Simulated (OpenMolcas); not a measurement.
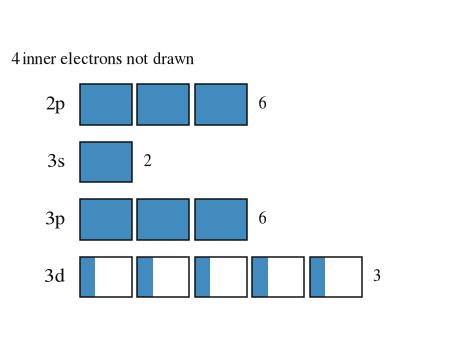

Fig. 1: The outer shells of the leading configuration of the lowest level: a box for each of the 2l + 1 orbitals, shaded by the share of the shell that is filled, with the electron count at the right.

## Run report: Cr³⁺, multiconfigurational calculation (part 1 of 2)

- system: Cr³⁺, among 6 point charges of −2 e at 1.74 Å, octahedron (Oh), whose field is part of the energies.
- method: state-averaged CASSCF, active space 3 electrons in the shell 3d, basis ANO-RCC-VDZP, DKH2 scalar Hamiltonian, spin-orbit coupling by RASSI with atomic mean-field integrals (OpenMolcas)

## The input
```
&GATEWAY
Coord
1

Cr 0.0 0.0 0.0
Basis=ANO-RCC-VDZP
Group=XYZ
NoMove
AngMom=0.0 0.0 0.0
AMFI
XField
3 Angstrom 0
1.740000 0.000000 0.000000 -2.000000
0.000000 1.740000 0.000000 -2.000000
0.000000 0.000000 1.740000 -2.000000
&SEWARD
&RASSCF
FileOrb=start.orb
Symmetry=1
Spin=4
nActEl=3 0 0
Inactive=3 6
Ras2=5 0
CIRoot=10 10 1
SDav=10
CIMx=300
Iter=120 100
PrWF=0.3
OrbListing=Nothing
MaxOrb=0
>>> COPY $Project.JobIph JOB001
&RASSCF
FileOrb=start.orb
Symmetry=1
Spin=2
nActEl=3 0 0
Inactive=3 6
Ras2=5 0
CIRoot=40 40 1
SDav=40
CIMx=300
Iter=120 100
PrWF=0.3
OrbListing=Nothing
MaxOrb=0
>>> COPY $Project.JobIph JOB002
&RASSI
NrOfJobIphs=2 10 40
1 2 3 4 5 6 7 8 9 10
1 2 3 4 5 6 7 8 9 10 11 12 13 14 15 16 17 18 19 20 21 22 23 24 25 26 27
28 29 30 31 32 33 34 35 36 37 38 39 40
IphNames
JOB001
JOB002
EJob
SpinOrbit
DIPRint=1.0
SOCoupling=1000.0
Subsets=2
Property=9
'ANGMOM' 1 'ANGMOM' 2 'ANGMOM' 3 'MLTPL  1' 1 'MLTPL  1' 2 'MLTPL  1' 3
'AMFI' 1 'AMFI' 2 'AMFI' 3
SOProperty=3
'ANGMOM' 1 'ANGMOM' 2 'ANGMOM' 3
```

The file start.orb holds starting orbitals from an earlier step. A driver script formed the levels outside the program, from RASSI's spin-orbit matrix and the active-space energies, averaged over the components of each term or state.

Launched with:
```bash
OMP_NUM_THREADS=1 MOLCAS_MEM=1689 MOLCAS_PROJECT=a pymolcas a.inp > a.log  # once for each step of the input, in one work folder
```

## Log (extracts)
```
--- SEWARD ---
Basis set label: CR.ANO-RCC...5S4P2D1F.

      Electronic valence basis set:
      ------------------
      Associated Effective Charge  24.000000 au
      Associated Actual Charge     24.000000 au
      Nuclear Model: Point charge

      Shell  nPrim  nBasis  Cartesian Spherical Contaminant
         s      21       5        X
         p      15       4        X
         d      10       2                 X
         f       6       1                 X
                  Relativistic Douglas-Kroll-Hess integrals:
                    - DKH order of Hamiltonian: 2
                    - DKH order of Properties : 0
                  Atomic mean-field integrals
--- RASSCF ---
Wave function specifications:
      -----------------------------

      Number of closed shell electrons          18
      Number of electrons in active shells       3
      Max number of holes in RAS1 space          0
      Max nr of electrons in RAS3 space          0
      Number of inactive orbitals                9
      Number of active orbitals                  5
      Number of secondary orbitals              20
      Spin quantum number                      1.5
      State symmetry                             1
Orbital specifications:
      -----------------------

      Symmetry species                           1   2
                                                ag  au
      Frozen orbitals                            0   0
      Inactive orbitals                          3   6
      Active orbitals                            5   0
      RAS1 orbitals                              0   0
      RAS2 orbitals                              5   0
      RAS3 orbitals                              0   0
      Secondary orbitals                         7  13
      Deleted orbitals                           0   0
      Number of basis functions                 15  19
      Number of CSFs                            10
      Number of root(s) required                10
      Iter CI   SX   CI       RASSCF       Energy    max ROT     max BLB   max BLB  Level Ln srch  Step   QN
          iter iter root      energy       change     param      element    value   shift minimum  type update
 Nr of preliminary CI iterations:   1
      Total energies have been shifted. Add                -1000.00 au
        1   1    7    0   -58.47726209    0.00E+00  -2.07E-01*   4  10 2 -3.84E-01*  0.35   0.00    SX    NO
        2   1    6    0   -58.68722888   -2.10E-01* -2.59E-02    5  11 2  1.64E-01*  0.59   0.00    SX    NO
        3   1    6    0   -58.69863570   -1.14E-02* -1.44E-02    3  12 2  1.56E-02*  0.54   0.00    SX    NO
        4   1    6    0   -58.69930599   -6.70E-04*  1.06E-03    6  12 2  1.01E-02*  0.55   0.00    SX    NO
        5   1    5    0   -58.69935271   -4.67E-05*  1.08E-03    6  13 1  1.06E-03*  0.55   1.00    QN   YES
        6   1    4    0   -58.69935633   -3.62E-06*  1.71E-04    6  13 1  1.41E-04*  0.55   1.17    QN   YES
        7   1    4    0   -58.69935641   -8.18E-08* -8.91E-06    6   9 2 -2.16E-05   0.55   1.02    QN   YES
        8   1    3    0   -58.69935641   -6.43E-10  -3.51E-06    6   9 2 -6.44E-06   0.55   1.41    QN   YES
      Convergence after  8 iterations
        9   1    3    0   -58.69935642   -6.84E-11  -3.51E-06    3   9 1  3.21E-07   0.55   1.41    QN   YES
      Natural orbitals and occupation numbers for root  1
      sym 1:   1.000000   1.000000  -0.000000   1.000000   0.000000
      Natural orbitals and occupation numbers for root  2
      sym 1:   1.000000   0.155042   0.155042   0.844958   0.844958
      Natural orbitals and occupation numbers for root  3
      sym 1:   0.847535   0.847535   1.000000   0.152465   0.152465
::    RASSCF root number  1 Total energy:  -1058.77337682
::    RASSCF root number  2 Total energy:  -1058.73166938
::    RASSCF root number  3 Total energy:  -1058.73166938
::    RASSCF root number  4 Total energy:  -1058.73166938
::    RASSCF root number  5 Total energy:  -1058.70157314
::    RASSCF root number  6 Total energy:  -1058.70157314
::    RASSCF root number  7 Total energy:  -1058.70157314
::    RASSCF root number  8 Total energy:  -1058.64015325
::    RASSCF root number  9 Total energy:  -1058.64015325
::    RASSCF root number 10 Total energy:  -1058.64015325
--- RASSCF ---
Wave function specifications:
      -----------------------------

      Number of closed shell electrons          18
      Number of electrons in active shells       3
      Max number of holes in RAS1 space          0
      Max nr of electrons in RAS3 space          0
      Number of inactive orbitals                9
      Number of active orbitals                  5
      Number of secondary orbitals              20
      Spin quantum number                      0.5
      State symmetry                             1
Orbital specifications:
      -----------------------

      Symmetry species                           1   2
                                                ag  au
      Frozen orbitals                            0   0
      Inactive orbitals                          3   6
      Active orbitals                            5   0
      RAS1 orbitals                              0   0
      RAS2 orbitals                              5   0
      RAS3 orbitals                              0   0
      Secondary orbitals                         7  13
      Deleted orbitals                           0   0
      Number of basis functions                 15  19
      Number of CSFs                            40
      Number of root(s) required                40
      Iter CI   SX   CI       RASSCF       Energy    max ROT     max BLB   max BLB  Level Ln srch  Step   QN
          iter iter root      energy       change     param      element    value   shift minimum  type update
 Nr of preliminary CI iterations:   1
      Total energies have been shifted. Add                -1000.00 au
        1   1    3    0   -58.58583242    0.00E+00  -1.12E-02    6  13 1 -1.04E-02*  0.54   0.00    SX    NO
        2   1    6    0   -58.58690509   -1.07E-03* -1.27E-03    6  12 2 -1.28E-02*  0.52   0.00    SX    NO
        3   1    5    0   -58.58699736   -9.23E-05* -9.70E-04    1  10 2 -9.76E-04*  0.52   0.00    SX    NO
        4   1    5    0   -58.58700601   -8.64E-06* -1.35E-04    6  12 2 -1.03E-03*  0.52   0.00    SX    NO
        5   1    4    0   -58.58700686   -8.49E-07* -1.31E-04    3  10 1 -1.48E-04*  0.52   1.31    QN   YES
        6   1    3    0   -58.58700695   -9.59E-08* -8.44E-06    1  10 2  1.39E-05   0.52   0.95    QN   YES
        7   1    3    0   -58.58700695   -5.77E-10   7.62E-07    6  12 2  2.45E-06   0.52   1.01    QN   YES
      Convergence after  7 iterations
        8   1    3    0   -58.58700695   -8.64E-12   7.62E-07    6  12 2  4.39E-07   0.52   1.01    QN   YES
      Natural orbitals and occupation numbers for root  1
      sym 1:   0.022629   0.993089   0.933284   0.989672   0.061326
      Natural orbitals and occupation numbers for root  2
      sym 1:   0.061326   0.950941   1.010746   0.954358   0.022629
      Natural orbitals and occupation numbers for root  3
      sym 1:   0.079910   0.984961   0.925525   0.979662   0.029942
::    RASSCF root number  1 Total energy:  -1058.68465178
::    RASSCF root number  2 Total energy:  -1058.68465178
::    RASSCF root number  3 Total energy:  -1058.68000318
::    RASSCF root number  4 Total energy:  -1058.68000318
::    RASSCF root number  5 Total energy:  -1058.68000318
::    RASSCF root number  6 Total energy:  -1058.65555696
::    RASSCF root number  7 Total energy:  -1058.65414153
::    RASSCF root number  8 Total energy:  -1058.65414153
::    RASSCF root number  9 Total energy:  -1058.65414153
::    RASSCF root number 10 Total energy:  -1058.63795580
::    RASSCF root number 11 Total energy:  -1058.63795580
::    RASSCF root number 12 Total energy:  -1058.63795580
::    RASSCF root number 13 Total energy:  -1058.63528565
::    RASSCF root number 14 Total energy:  -1058.63528565
::    RASSCF root number 15 Total energy:  -1058.63528565
::    RASSCF root number 16 Total energy:  -1058.62623470
::    RASSCF root number 17 Total energy:  -1058.62623470
::    RASSCF root number 18 Total energy:  -1058.60791605
::    RASSCF root number 19 Total energy:  -1058.60791605
::    RASSCF root number 20 Total energy:  -1058.60791605
::    RASSCF root number 21 Total energy:  -1058.59085037
::    RASSCF root number 22 Total energy:  -1058.59085037
::    RASSCF root number 23 Total energy:  -1058.59085037
::    RASSCF root number 24 Total energy:  -1058.58476745
::    RASSCF root number 25 Total energy:  -1058.58476745
::    RASSCF root number 26 Total energy:  -1058.58476745
::    RASSCF root number 27 Total energy:  -1058.55430950
::    RASSCF root number 28 Total energy:  -1058.55430950
::    RASSCF root number 29 Total energy:  -1058.55292009
::    RASSCF root number 30 Total energy:  -1058.54859531
```

(Continued in part 2.) Outcome of the run: converged.

Run time: the OpenMolcas run behind this took 9.7 s on one thread of Arm Neoverse V1. The host was shared with other jobs, which can slow a run.
